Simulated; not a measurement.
# Sn2SbS2I3 (Cmcm): a band-gap study from LDA to G0W0 at the band limit, part 2 of 2

The study climbs from cheap functionals to G0W0 on Sn2SbS2I3 (Cmcm) and then asks what each convergence step is worth.

Density functionals, hybrids, G0W0, plane waves, PAW. Known limits of the many-body steps: not at the basis limit; no spin-orbit coupling.

So far. Step 4 (HSE06): The gap stands +0.59 eV against LDA. Step 5 (G0W0, 4×4×2 mesh, 671 empty bands, screening to 70 eV …): The gap on the mesh goes from 0.56 eV to 1.05 eV, a correction of +0.49 eV. Between the two edge states, bare exchange in place of the xc potential would open the gap by 4.88 eV, and correlation takes back 4.40 eV.

### 6. G0W0, 4×4×2 mesh, 1506 empty bands, screening to 120 eV, hard PAW files

Level of this step: G0W0 on LDA, plane waves, PAW.

Bands and screening cutoff are moved together, since each hides the error of the other.

The input, input.yaml:

```yaml
crystal:
  lattice:
    - [2.174357, -7.232554, 0.0]
    - [2.174357, 7.232554, 0.0]
    - [0.0, 0.0, 16.047896]
  atoms:
    - { symbol: Sn, position: [0.866762, 0.133238, 0.479299] }
    - { symbol: Sn, position: [0.133238, 0.866762, 0.979299] }
    - { symbol: Sn, position: [0.133238, 0.866762, 0.520701] }
    - { symbol: Sn, position: [0.866762, 0.133238, 0.020701] }
    - { symbol: Sb, position: [0.795872, 0.204128, 0.75] }
    - { symbol: Sb, position: [0.204128, 0.795872, 0.25] }
    - { symbol: S, position: [0.271246, 0.728754, 0.085388] }
    - { symbol: S, position: [0.271246, 0.728754, 0.414612] }
    - { symbol: S, position: [0.728754, 0.271246, 0.585388] }
    - { symbol: S, position: [0.728754, 0.271246, 0.914612] }
    - { symbol: I, position: [0.567315, 0.432685, 0.132419] }
    - { symbol: I, position: [0.432685, 0.567315, 0.632419] }
    - { symbol: I, position: [0.850178, 0.149822, 0.25] }
    - { symbol: I, position: [0.432685, 0.567315, 0.867581] }
    - { symbol: I, position: [0.567315, 0.432685, 0.367581] }
    - { symbol: I, position: [0.149822, 0.850178, 0.75] }
kpoints:
  mp_grid: { grid: [4, 4, 2] }
hamiltonian:
  xc: lda
  pseudopotentials: { kind: paw, source: dft }
scf:
  occupations: { method: fixed }
gw:
  n_empty_bands: 1506
  ecut_chi: 120.0
  qp_bands: [v4, c4]
  qp_kpoints: band_edges
  screening: { model: contour_deformation }
```

On the command line:

```
> dft run input.yaml --threads 16 --pin off --max-ram 82944MiB --backend cuda --events-out ev --progress --plain --runs-dir out --devices 1 --max-vram 78GiB
```

Numbers of over 12 decimals in the logs are rounded to 6 here.

The log of the run:

```text
GPUs: using 1 of 1 available (devices: 1).
[...]
Crystal: 16 atoms, lattice volume = 504.743 Å³
Basis set: ecut = 640 eV, 18479 PW (Γ)
Bands: 154, of which v1, the nominal top of the filled ones, is band 128 counted from 1 (127 counted from 0)
Symmetry: 8 space group operations
[...]
k-points: 14 of 32
[...]
SCF iter   1: F=—  HF=-104185.418735 eV  |F-HF|=—  |Δ(HF+E_count)|=         —  Δρ=4.65e-2  dr2=4.72e1  ethr=3.10e-3  ⟨swp⟩=5.2  Hψ=6699  notcnv=0  defer=303
[...]
SCF iter   6: F=—  HF=-104174.805775 eV  |F-HF|=—  |Δ(HF+E_count)|=   2.84e-4  Δρ=1.95e-4  dr2=2.42e-4  ethr=1.02e-6  ⟨swp⟩=2.0  Hψ=2784  notcnv=0  defer=336
[...]
SCF iter   8: F=—  HF=-104174.805786 eV  |F-HF|=—  |Δ(HF+E_count)|=   2.11e-7  Δρ=1.83e-5  dr2=2.96e-6  ethr=8.51e-9  ⟨swp⟩=2.0  Hψ=3598  notcnv=0  defer=294
SCF iter   9: F=—  HF=-104174.805786 eV  |F-HF|=—  |Δ(HF+E_count)|=   2.59e-7  Δρ=4.54e-6  dr2=1.35e-7  ethr=1.16e-9  ⟨swp⟩=2.0  Hψ=3598  notcnv=0  defer=294
[...]
SCF 1 converged in 10 iterations: F = -104174.805786 eV  dr2 = 1.09e-8
[...]
SCF converged after 10 iterations
[...]
4   132      9.0085    -9.9641    -3.7062   -13.9604  0.7334     9.3015     9.2985  root
     5   125      6.5124   -16.2454     1.4599   -14.4784  0.7241     6.2021     6.2054  root *
     5   126      6.5124   -16.2454     1.4599   -14.4784  0.7241     6.2021     6.2054  root *
     5   127      6.7995   -16.8131     1.5089   -15.0084  0.7266     6.5012     6.5037  root *
     5   128      6.7995   -16.8131     1.5089   -15.0084  0.7266     6.5012     6.5037  root *
     5   129      8.7524    -9.5162    -3.6464   -13.4666  0.7427     9.0591     9.0564  root *
     5   130      8.7524    -9.5162    -3.6464   -13.4666  0.7427     9.0591     9.0564  root *
     5   131      8.8790    -9.9809    -3.5831   -13.8459  0.7387     9.1632     9.1608  root *
     5   132      8.8790    -9.9809    -3.5831   -13.8459  0.7387     9.1632     9.1608  root *
     8   125      6.4198   -16.7758     1.6210   -14.8795  0.7187     6.1425     6.1445  root
     8   126      6.6682   -16.2974     1.2400   -14.8249  0.7246     6.4337     6.4357  root
     8   127      6.7164   -16.9099     1.6293   -14.9652  0.7231     6.3975     6.4010  root
     8   128      6.8857   -16.4325     1.3102   -14.8222  0.7303     6.5829     6.5856  root
     8   129      8.5782    -9.9885    -3.5149   -13.7929  0.7426     8.8701     8.8677  root
     8   130      8.8283   -10.2641    -3.6173   -14.1677  0.7329     9.1172     9.1146  root
     8   131      8.8979   -10.2096    -3.7158   -14.2347  0.7340     9.2104     9.2072  root
     8   132      9.0304   -10.4233    -3.7440   -14.4686  0.7271     9.3349     9.3316  root
     9   125      6.4921   -16.5832     1.6629   -14.6106  0.7182     6.1796     6.1824  root
     9   126      6.4921   -16.5832     1.6629   -14.6106  0.7182     6.1796     6.1824  root
     9   127      6.8605   -16.4777     1.3097   -14.8783  0.7296     6.5682     6.5708  root
     9   128      6.8605   -16.4777     1.3097   -14.8783  0.7296     6.5682     6.5708  root
     9   129      8.7015   -10.1890    -3.5427   -14.0133  0.7377     8.9854     8.9831  root
     9   130      8.7015   -10.1890    -3.5427   -14.0133  0.7377     8.9854     8.9831  root
     9   131      8.9476   -10.2126    -3.7199   -14.2429  0.7334     9.2612     9.2579  root
     9   132      8.9476   -10.2126    -3.7199   -14.2429  0.7334     9.2612     9.2579  root
    10   125      6.6406   -16.6097     1.2106   -15.1702  0.7263     6.4101     6.4116  root
    10   126      6.8528   -16.9634     1.3608   -15.2737  0.7336     6.5209     6.5240  root
    10   127      6.9432   -16.1896     1.2313   -14.7067  0.7269     6.6891     6.6915  root
    10   128      7.2099   -16.5518     1.1725   -15.1273  0.7309     6.9563     6.9580  root
    10   129      8.1429   -10.2739    -3.2801   -13.8376  0.7502     8.4283     8.4266  root
    10   130      8.2895    -9.7459    -3.3763   -13.3976  0.7487     8.5667     8.5650  root
    10   131      8.4607   -10.2374    -3.5174   -14.0421  0.7375     8.7503     8.7480  root
[...]
13   125      6.7581   -16.7952     1.3141   -15.2034  0.7285     6.4781     6.4803  root
    13   126      6.7581   -16.7952     1.3141   -15.2034  0.7285     6.4781     6.4803  root
    13   127      7.1224   -16.4850     1.2284   -14.9827  0.7304     6.8463     6.8485  root
    13   128      7.1224   -16.4850     1.2284   -14.9827  0.7304     6.8463     6.8485  root
    13   129      7.9689    -9.4366    -3.3520   -13.0880  0.7572     8.2700     8.2683  root
    13   130      7.9689    -9.4366    -3.3520   -13.0880  0.7572     8.2700     8.2683  root
    13   131      8.3921    -9.9871    -3.5458   -13.8237  0.7394     8.6851     8.6829  root
    13   132      8.3921    -9.9871    -3.5458   -13.8237  0.7394     8.6851     8.6829  root
```

Wall time 5.1 min (1 × NVIDIA GB200 (shared by 2 runs) with 16 threads of Arm Neoverse V2, shared host); peak memory 15 GiB; 11 min of CPU time.

Numbers from this step:

```yaml
bands_summed: 1634
rpa_eps_infinity_on_this_mesh_eigenvalues: 9.374, 13.08, 13.11
plane_waves_in_the_screening_matrix: 1511
q_points_in_the_mesh: 32
g0w0_gap_on_the_mesh: 1.106 eV
k_of_the_valence_top: -0.5, -0.5, 0
k_of_the_conduction_bottom: -0.5, -0.5, 0
starting_gap_on_the_mesh: 0.5611 eV
z_at_the_valence_top: 0.7323
z_at_the_conduction_bottom: 0.7586
least_direct_g0w0_gap_on_the_computed_points: 1.106 eV
```

Against the run with 4×4×2 mesh, 671 empty bands, screening to 70 eV, hard PAW files, the gap moves by +0.06 eV.

Limits: finite bands, cutoff and mesh; no spin-orbit coupling. v1 is the top filled band, c1 the lowest empty one. The levels before and after the correction (eV, zero at the valence-band top of each column):

```
           conduction bottom  valence top
Kohn-Sham               0.56         0.00
     G0W0               1.11         0.00
```

```
                      level  occupation  energy (eV)
Kohn-Sham  (-0.5 -0.5 0) v4           2       -0.543
Kohn-Sham  (-0.5 -0.5 0) v3           2       -0.450
Kohn-Sham  (-0.5 -0.5 0) v2           2       -0.362
Kohn-Sham  (-0.5 -0.5 0) v1           2        0.000
Kohn-Sham  (-0.5 -0.5 0) c1           0        0.561
Kohn-Sham  (-0.5 -0.5 0) c2           0        1.027
Kohn-Sham  (-0.5 -0.5 0) c3           0        1.055
Kohn-Sham  (-0.5 -0.5 0) c4           0        1.224
     G0W0  (-0.5 -0.5 0) v4           2       -0.535
     G0W0  (-0.5 -0.5 0) v3           2       -0.496
     G0W0  (-0.5 -0.5 0) v2           2       -0.362
     G0W0  (-0.5 -0.5 0) v1           2        0.000
     G0W0  (-0.5 -0.5 0) c1           0        1.106
     G0W0  (-0.5 -0.5 0) c2           0        1.583
     G0W0  (-0.5 -0.5 0) c3           0        1.605
     G0W0  (-0.5 -0.5 0) c4           0        1.776
```

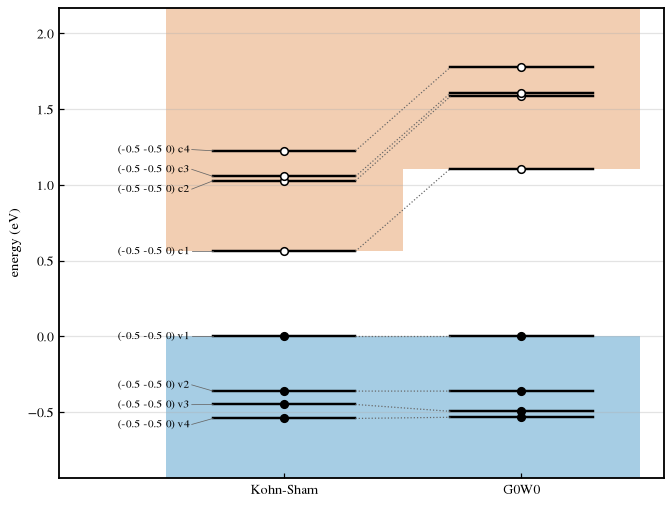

Levels before and after the correction. Shaded: valence and conduction bands. Filled marks are occupied levels, open marks empty ones.

How the two edges are built up, in eV (the quasiparticle level is the starting level plus Σx plus Σc less Vxc):

```
       run               edge  start      Σx     Σc     Vxc     Z    QP
 799 bands        valence top   7.26  -16.53   1.42  -15.12  0.74  7.27
 799 bands  conduction bottom   7.82   -9.45  -2.98  -12.92  0.76  8.32
1634 bands        valence top   7.26  -16.53   1.15  -15.12  0.73  7.00
1634 bands  conduction bottom   7.82   -9.45  -3.19  -12.92  0.76  8.10
```

### 7. G0W0@LDA, 6×6×2 mesh, 671 empty bands, screening to 70 eV, hard PAW files

A second mesh at equal bands and cutoff isolates the sampling error. Bands and cutoff differ from the step before, so it is read against an earlier run that matches them.

input.yaml: that of step 6 with these lines changed.

```diff
@@ -23,3 +23,3 @@
 kpoints:
-  mp_grid: { grid: [4, 4, 2] }
+  mp_grid: { grid: [6, 6, 2] }
 hamiltonian:
@@ -30,4 +30,4 @@
 gw:
-  n_empty_bands: 1506
-  ecut_chi: 120.0
+  n_empty_bands: 671
+  ecut_chi: 70.0
   qp_bands: [v4, c4]
```

The log of the run:

```text
GPUs: using 1 of 1 available (devices: 1).
[...]
Crystal: 16 atoms, lattice volume = 504.743 Å³
Basis set: ecut = 640 eV, 18479 PW (Γ)
Bands: 154, of which v1, the nominal top of the filled ones, is band 128 counted from 1 (127 counted from 0)
Symmetry: 8 space group operations
[...]
k-points: 26 of 72
[...]
17   130      8.3584   -10.4708    -3.0721   -14.0664  0.7493     8.8893     8.8820  root
    17   131      8.5883   -10.3871    -3.3041   -14.2256  0.7362     9.1327     9.1227  root
[...]
25   129      7.9692    -9.4715    -3.0949   -13.0873  0.7612     8.4956     8.4901  root
    25   130      7.9692    -9.4715    -3.0949   -13.0873  0.7612     8.4956     8.4901  root
    25   131      8.3929   -10.0465    -3.2520   -13.8230  0.7421     8.9256     8.9175  root
    25   132      8.3929   -10.0465    -3.2520   -13.8230  0.7421     8.9256     8.9175  root
[key lines of the parts left out:]
SCF converged after 10 iterations
```

Wall time 8.3 min (1 × NVIDIA GB200 (shared by 2 runs) with 16 threads); peak memory 11 GiB.

This step gave:

| Item | Value |
| --- | --- |
| bands summed | 799 |
| RPA ε∞ on this mesh (eigenvalues) | 9.012, 13.04, 13.07 |
| plane waves in the screening matrix | 647 |
| G0W0 gap on the mesh | 1.051 eV |
| k of the valence top | -0.5, -0.5, 0 |
| k of the conduction bottom | -0.5, -0.5, 0 |
| starting gap on the mesh | 0.5612 eV |
| least direct G0W0 gap on the computed points | 1.051 eV |

Against the run with 4×4×2 mesh, 671 empty bands, screening to 70 eV, hard PAW files, the gap moves by +0.005 eV.

### 8. The ladder

Times are wall times on 1 × NVIDIA GB200 (shared by 2 runs) with 16 threads of Arm Neoverse V2, shared host, good to a factor of about two. G0W0 rows are gaps on the mesh, lowered by the amount that the mesh misses the start's edges, a rough step that assumes the same correction there.

```
                                      level  gap (eV)  least direct gap (eV)     time
                                        LDA      0.56                   0.56    5.9 s
                                    LDA+SOC      0.45                   0.45     15 s
                                      HSE06      1.15                   1.15     51 s
       G0W0@LDA (671 empty bands, hard PAW)      1.05                      -  2.6 min
      G0W0@LDA (1506 empty bands, hard PAW)      1.11                      -  5.1 min
G0W0@LDA (671 empty bands, 6×6×2, hard PAW)      1.05                      -  8.3 min
```

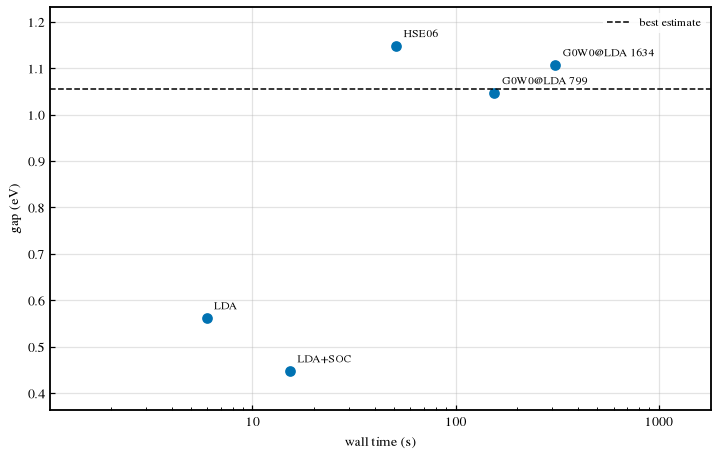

Result against wall time.

### 9. Adding up the best estimate

```
                                                                   term      eV  running total (eV)
                                             G0W0 on the mesh, top rung   1.106               1.106
to the limit, by a line in one over the bands through the two top rungs  +0.058               1.164
                                      shift on 6×6×2 less that on 4×4×2  +0.005               1.169
                                            spin-orbit change, from LDA  −0.114               1.054
```

### 10. Outcome

```
LDA gap                                        : 0.56 eV, direct
HSE06                                          : 1.15 eV
G0W0, top rung on the mesh                     : 1.11 eV
best estimate, G0W0@LDA with spin-orbit change : 1.05 eV
GW settings of the top rung                    : 4×4×2 mesh, 1506 empty bands, screening to 120 eV, hard PAW files
known limits                                   : one-shot GW, static lattice
```

**Reading.** The best estimate for G0W0@LDA is 1.05 eV, direct on the mesh, against 0.45 eV at the start (both with spin-orbit coupling). The limit rests on the two highest rungs, unchecked by another pair. Among the functionals HSE06 comes nearest: −0.02 eV from the estimate without its spin-orbit term (1.17 eV). All runs took 17 min, 93 % of it in G0W0.

[Paths, hosts, dates, memory and timing lines, banners, echoed tables and standing remarks are left out of the program output.]

[Logs are printed without paths, hosts, clocks, repeated set-up lines and the standing remarks that a program may print on its own settings, such as how far it seeks lower states.]

[Runs of the session that timed out or met a known fault of the program may be left out.]

[Cells called generated may have been cut or substituted from an entry of the Crystallography Open Database or the Materials Project.]

[Hosts, paths, dates, database ids (printed as entryN), source tags and the programs' standing remarks are cut or masked in the printed files.]
